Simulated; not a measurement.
# TiAl2O5 (Cmcm): the host for defect calculations

Aim: the runs on the perfect crystal TiAl2O5 (Cmcm) that a defect calculation needs first.

Main program and level: unnamed code; plane-wave PAW DFT, LDA; single point of the host's primitive cell on a dense mesh, in the first sound run; inputs show where later runs differ.

## Step 1: The starting structure

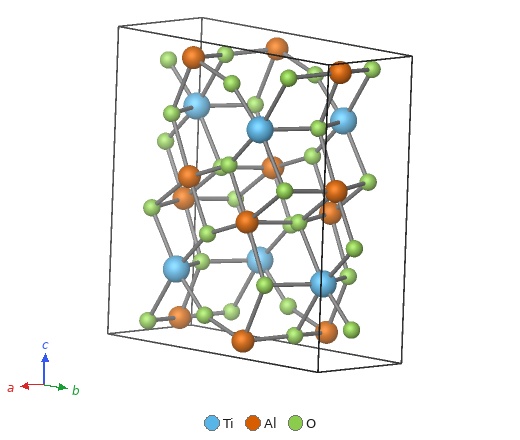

The starting structure, seen from a free direction (titanium blue, aluminium orange, oxygen green). This picture shows the conventional cell, with its axes. Some periodic images of atoms are drawn too.

## Step 2: Primitive cell on a dense mesh

A dense mesh gives the host's converged energy, against which the supercell's sampling is tested.

dense/input.yaml reads:

```yaml
crystal:
  lattice:
    - [1.7869535181, -4.6350072688, 0.0]
    - [1.7869535181, 4.6350072688, 0.0]
    - [0.0, 0.0, 9.5420263533]
  atoms:
    - { symbol: Ti, position: [0.3136406477, 0.6863593523, 0.25] }
    - { symbol: Ti, position: [0.6863593523, 0.3136406477, 0.75] }
    - { symbol: Al, position: [0.3595497833, 0.6404502167, 0.9435507099] }
    - { symbol: Al, position: [0.6404502167, 0.3595497833, 0.0564492901] }
    - { symbol: Al, position: [0.3595497833, 0.6404502167, 0.5564492901] }
    - { symbol: Al, position: [0.6404502167, 0.3595497833, 0.4435507099] }
    - { symbol: O, position: [0.1873630507, 0.8126369493, 0.0664479442] }
    - { symbol: O, position: [0.8126369493, 0.1873630507, 0.9335520558] }
    - { symbol: O, position: [0.8126369493, 0.1873630507, 0.5664479442] }
    - { symbol: O, position: [0.1873630507, 0.8126369493, 0.4335520558] }
    - { symbol: O, position: [0.4550208185, 0.5449791815, 0.1176761701] }
    - { symbol: O, position: [0.5449791815, 0.4550208185, 0.8823238299] }
    - { symbol: O, position: [0.7342883149, 0.2657116851, 0.25] }
    - { symbol: O, position: [0.2657116851, 0.7342883149, 0.75] }
    - { symbol: O, position: [0.4550208185, 0.5449791815, 0.3823238299] }
    - { symbol: O, position: [0.5449791815, 0.4550208185, 0.6176761701] }
basis:
  ecutwfc: 420
  xc_grid: 2
hamiltonian:
  xc: lda
kpoints:
  mp_grid: { grid: [8, 8, 3] }
scf:
  occupations: { method: fermi_dirac, width: 0.01 }
  max_iter: 80
```

Command:

```sh
$ dft run input.yaml --threads 4 --pin off --max-ram 7536MiB --backend cpu --events-out ev --progress --plain --runs-dir out
```

Numbers of over 12 decimals in the logs are rounded to 6 here.

The log of the run:

```text
Engine: dft, x86_64-unknown-linux-gnu
Pseudopotentials: kind: paw
Pseudopotential: Ti, paw, valence charge 12, recommended cutoff 420 eV (normal), Ti.paw
Pseudopotential: Al, paw, valence charge 3, recommended cutoff 420 eV (normal), Al.paw
Pseudopotential: O, paw, valence charge 6, recommended cutoff 420 eV (normal), O.paw
Functional definition: SPW92
  exchange = slater_x
  correlation = pw_c
Crystal: 16 atoms, lattice volume = 158.064 Å³
Basis set: ecut = 420 eV, 3057 PW (Γ), exchange–correlation on 72×72×128 points (8 copies of the dense FFT grid, shifted against one another)
Bands: 64, of which v1, the nominal top of the filled ones, is band 48 counted from 1 (47 counted from 0)
Symmetry: 8 space group operations
Space group: Cmcm (ITA 63), of the structure as read, at distance tolerance 5.4e-5 Å
k-points: 42 of 192
Non-local potential: Ti, projectors of the file, l = 0: 3, l = 1: 2, l = 2: 3, l = 3: 1
Non-local potential: Al, projectors of the file, l = 0: 2, l = 1: 2, l = 2: 1
Non-local potential: O, projectors of the file, l = 0: 2, l = 1: 2, l = 2: 1
PAW form: soft (Blöchl's): semilocal exchange-correlation on the pseudo side does not see the compensation charge
PAW frozen core: Ti, regenerated for the run's functional, and the local potential with it (the file was generated under x = pbe(κ = 0.804, μ = 0.219515), c = pbe(β = 0.066725))
PAW frozen core: Al, regenerated for the run's functional, and the local potential with it (the file was generated under x = pbe(κ = 0.804, μ = 0.219515), c = pbe(β = 0.066725))
PAW frozen core: O, regenerated for the run's functional, and the local potential with it (the file was generated under x = pbe(κ = 0.804, μ = 0.219515), c = pbe(β = 0.066725))
PAW one-centre angular grid: Ti, 590 points (default); XC on 64 Gauss nodes
PAW one-centre angular grid: Al, 110 points (default); XC on 64 Gauss nodes
PAW one-centre angular grid: O, 110 points (default); XC on 64 Gauss nodes
Initial density: superposition of atomic densities (neutral atoms: chi_scale 0, normalization atom), corrected by the library's trained network
Initial wavefunctions: pseudopotential atomic-orbital guess
Functional: x = slater, c = lda
SCF iter   1: F=—  HF=-12529.956168 eV  |F-HF|=—  |Δ(HF+E_count)|=         —  Δρ=1.86e-2  dr2=4.97e-1  ethr=1.77e-3  ⟨swp⟩=6.5  Hψ=11558  notcnv=0  defer=36
preconditioner: auto → Resta (q_TF=auto, 2.511 Å⁻¹)  ε∞=5.3  [insulator: Δε(μ)=2.769 eV  Ē_g=12.809 eV  σ=0.010 eV  W_gap=1.00  n_scr=40 (ndim 8)  ℏωp=26.4 eV  f_vac=0.051  D(μ)=0.00/eV (n_scr^D=0)  ε∞_Penn≈5.3]
SCF iter   2: F=—  HF=-12529.857231 eV  |F-HF|=—  |Δ(HF+E_count)|=   9.89e-2  Δρ=8.37e-3  dr2=1.00e-1  ethr=5.18e-4  ⟨swp⟩=2.0  Hψ=4491  notcnv=0  defer=456
SCF iter   3: F=—  HF=-12529.838839 eV  |F-HF|=—  |Δ(HF+E_count)|=   1.84e-2  Δρ=3.01e-3  dr2=1.04e-2  ethr=1.04e-4  ⟨swp⟩=2.5  Hψ=3628  notcnv=0  defer=78
automatic band count: iteration 3 solves 55 bands in place of 64: the levels show a gap, and the empty bands left out lie too high to hold charge; the band table lists the bands solved (type scf.n_extra_bands for more)
SCF iter   4: F=—  HF=-12529.836194 eV  |F-HF|=—  |Δ(HF+E_count)|=   2.65e-3  Δρ=1.05e-3  dr2=1.30e-3  ethr=1.08e-5  ⟨swp⟩=2.0  Hψ=3692  notcnv=0  defer=78
SCF iter   5: F=—  HF=-12529.835875 eV  |F-HF|=—  |Δ(HF+E_count)|=   3.19e-4  Δρ=3.54e-4  dr2=1.55e-4  ethr=1.35e-6  ⟨swp⟩=2.1  Hψ=3676  notcnv=0  defer=78
SCF iter   6: F=—  HF=-12529.836035 eV  |F-HF|=—  |Δ(HF+E_count)|=   1.60e-4  Δρ=9.20e-5  dr2=1.05e-5  ethr=1.62e-7  ⟨swp⟩=2.1  Hψ=3611  notcnv=0  defer=78
SCF iter   7: F=—  HF=-12529.836036 eV  |F-HF|=—  |Δ(HF+E_count)|=   1.21e-6  Δρ=3.71e-5  dr2=1.88e-6  ethr=1.10e-8  ⟨swp⟩=2.1  Hψ=3459  notcnv=0  defer=78
SCF iter   8: F=—  HF=-12529.836036 eV  |F-HF|=—  |Δ(HF+E_count)|=   2.80e-7  Δρ=1.22e-5  dr2=2.54e-7  ethr=1.95e-9  ⟨swp⟩=2.0  Hψ=3838  notcnv=0  defer=78
SCF iter   9: F=-12529.836036 eV  HF=-12529.836036 eV  |F-HF|=2.42e-8  |Δ(HF+E_count)|=   4.98e-9  Δρ=4.66e-6  dr2=4.39e-8  ethr=1.65e-10  ⟨swp⟩=2.7  Hψ=4561  notcnv=0
SCF 1 converged in 9 iterations: F = -12529.836036 eV  dr2 = 4.39e-8
  greatest PAW one-centre occupation: 0.999 electrons in one spin orbital (limit 2), on the Ti atom at site 1 (counted from 0), in its partial waves of l = 0
SCF converged after 9 iterations
Free energy (F): -12529.836036 eV
Harris-Foulkes:  -12529.836036 eV  (|F-HF|=2.42e-8)
Internal energy: -12529.836036 eV  (E = F + TS)
E sigma→0 (E₀):  -12529.836036 eV
Fermi energy:    8.455820 eV
--- Per-component energies (eV) ---
  E_band       = -452.054130
  E_kinetic    = 2425.909316
  E_local      = -6095.646311  (includes V_loc(G=0)·N_el)
  E_nonlocal   = 552.280098
  E_hartree    = 2351.589740
  E_xc         = -1089.951774
  E_vxc        = -1311.544482  (∫ρ·V_xc dr)
  E_paw        = -5243.403407  (= ΣΔE_a)
  E_vpaw       = -726.267418  (= ΣTr[D̂ρ^β])
  E_aug_tail   = 0.025561  (compensation charges beyond the density's cutoff)
  E_ewald      = -5432.483241
  E_core_change = 1.843982  (= ΣΔE_core)
  E_smearing   = -0.000000  (= −TS)
  E_closure    = -0.000000  (closes the sum)
  Σ components = -12529.836036   (vs F -12529.836036, Δ=0.00e0)
```

Run time: 2.6 s. Hardware: 4 threads of Intel Xeon 6975P-C (Granite Rapids), shared host; peak memory 0.9 GiB; 9.7 s of CPU time.

In the SCF lines HF is the Harris–Foulkes energy and dr2 the Hartree energy of the density residual, in eV; the loop may stop once dr2 is under the threshold and the program's other checks hold. Hψ counts applications of the Hamiltonian.

## Step 3: Self-consistent run

This step: plane-wave PAW DFT, LDA; single point of the defect-free supercell, a test of its k-points.

System of this step: TiAl2O5 (Cmcm). The cell holds 96 atoms: 12 Ti, 24 Al and 60 O. Cell: a = 10.722 Å, b = 9.935 Å, c = 9.542 Å, α = 90.0°, β = 90.0°, γ = 111.1°.

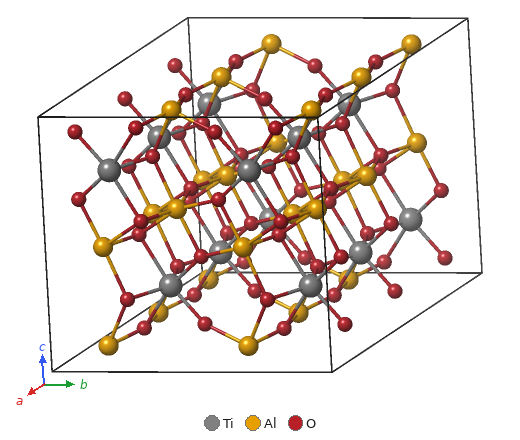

The cell of this step (titanium grey, aluminium orange, oxygen red).

pristine.sampling/input.yaml reads:

```yaml
crystal:
  lattice:
    - [-10.7217211085, 0.0, 0.0]
    - [3.5739070362, -9.2700145377, 0.0]
    - [0.0, 0.0, 9.5420263533]
  atoms:
    - { symbol: Ti, position: [0.1045468826, 0.3136406477, 0.25] }
    - { symbol: Ti, position: [0.2287864508, 0.1863593523, 0.75] }
    - { symbol: Al, position: [0.1198499278, 0.3595497834, 0.9435507099] }
    - { symbol: Al, position: [0.2134834056, 0.1404502166, 0.0564492901] }
    - { symbol: Al, position: [0.1198499278, 0.3595497834, 0.5564492901] }
    - { symbol: Al, position: [0.2134834056, 0.1404502166, 0.4435507099] }
    - { symbol: O, position: [0.0624543502, 0.1873630506, 0.0664479442] }
    - { symbol: O, position: [0.2708789831, 0.3126369494, 0.9335520558] }
    - { symbol: O, position: [0.2708789831, 0.3126369494, 0.5664479442] }
    - { symbol: O, position: [0.0624543502, 0.1873630506, 0.4335520558] }
    - { symbol: O, position: [0.1516736062, 0.4550208186, 0.1176761701] }
    - { symbol: O, position: [0.1816597272, 0.0449791814, 0.8823238299] }
    - { symbol: O, position: [0.2447627716, 0.234288315, 0.25] }
    - { symbol: O, position: [0.0885705617, 0.265711685, 0.75] }
    - { symbol: O, position: [0.1516736062, 0.4550208186, 0.3823238299] }
    - { symbol: O, position: [0.1816597272, 0.0449791814, 0.6176761701] }
    - { symbol: Ti, position: [0.1045468826, 0.8136406477, 0.25] }
    - { symbol: Ti, position: [0.2287864508, 0.6863593523, 0.75] }
    - { symbol: Al, position: [0.1198499278, 0.8595497834, 0.9435507099] }
    - { symbol: Al, position: [0.2134834056, 0.6404502166, 0.0564492901] }
    - { symbol: Al, position: [0.1198499278, 0.8595497834, 0.5564492901] }
    - { symbol: Al, position: [0.2134834056, 0.6404502166, 0.4435507099] }
    - { symbol: O, position: [0.0624543502, 0.6873630506, 0.0664479442] }
    - { symbol: O, position: [0.2708789831, 0.8126369494, 0.9335520558] }
    - { symbol: O, position: [0.2708789831, 0.8126369494, 0.5664479442] }
    - { symbol: O, position: [0.0624543502, 0.6873630506, 0.4335520558] }
    - { symbol: O, position: [0.1516736062, 0.9550208186, 0.1176761701] }
    - { symbol: O, position: [0.1816597272, 0.5449791814, 0.8823238299] }
    - { symbol: O, position: [0.2447627716, 0.734288315, 0.25] }
    - { symbol: O, position: [0.0885705617, 0.765711685, 0.75] }
[... 60 atom lines left out ...]
    - { symbol: O, position: [0.8183402728, 0.9550208186, 0.1176761701] }
    - { symbol: O, position: [0.8483263938, 0.5449791814, 0.8823238299] }
    - { symbol: O, position: [0.9114294383, 0.734288315, 0.25] }
    - { symbol: O, position: [0.7552372284, 0.765711685, 0.75] }
    - { symbol: O, position: [0.8183402728, 0.9550208186, 0.3823238299] }
    - { symbol: O, position: [0.8483263938, 0.5449791814, 0.6176761701] }
basis:
  ecutwfc: 420
  xc_grid: 2
hamiltonian:
  xc: lda
kpoints:
  mp_grid: { grid: [1, 1, 1] }
scf:
  occupations: { method: fermi_dirac, width: 0.01 }
  max_iter: 80
```

The log of the run:

```text
[...]
Crystal: 96 atoms, lattice volume = 948.387 Å³
Basis set: ecut = 420 eV, 18519 PW (Γ), exchange–correlation on 144×144×128 points (8 copies of the dense FFT grid, shifted against one another)
Bands: 384, of which v1, the nominal top of the filled ones, is band 288 counted from 1 (287 counted from 0)
Symmetry: 24 space group operations
[...]
k-points: 1
[...]
SCF iter   1: F=—  HF=-75179.620786 eV  |F-HF|=—  |Δ(HF+E_count)|=         —  Δρ=1.84e-2  dr2=2.92e0  ethr=1.77e-3  ⟨swp⟩=6.0  Hψ=1613  notcnv=0  defer=14
[...]
SCF iter   9: F=-75178.908381 eV  HF=-75178.908381 eV  |F-HF|=1.81e-8  |Δ(HF+E_count)|=   3.90e-8  Δρ=3.02e-6  dr2=1.29e-7  ethr=1.65e-10  ⟨swp⟩=2.0  Hψ=625  notcnv=0
SCF 1 converged in 9 iterations: F = -75178.908381 eV  dr2 = 1.29e-7
[...]
SCF converged after 9 iterations
Free energy (F): -75178.908381 eV
[...]
Internal energy: -75178.908381 eV  (E = F + TS)
E sigma→0 (E₀):  -75178.908381 eV
Fermi energy:    8.456197 eV
[...]
```

The job ended after 3.6 s (4 threads; peak memory 1.4 GiB).

This step gave:

| Quantity | Value |
| --- | --- |
| energy over dense mesh | 0.001123 eV/atom |

(Continued in part 2 of 3.)

[Logs are printed without paths, hosts, clocks, repeated set-up lines and the standing remarks that a program may print on its own settings, such as how far it seeks lower states.]

[Hosts, paths, dates, database ids (printed as entryN), source tags and the programs' standing remarks are cut or masked in the printed files.]

[Runs of the host that timed out are not shown.]

[For some hosts the program warned that the k-mesh of the response run may be too coarse for force constants and the static dielectric constant; such warnings are not always shown.]
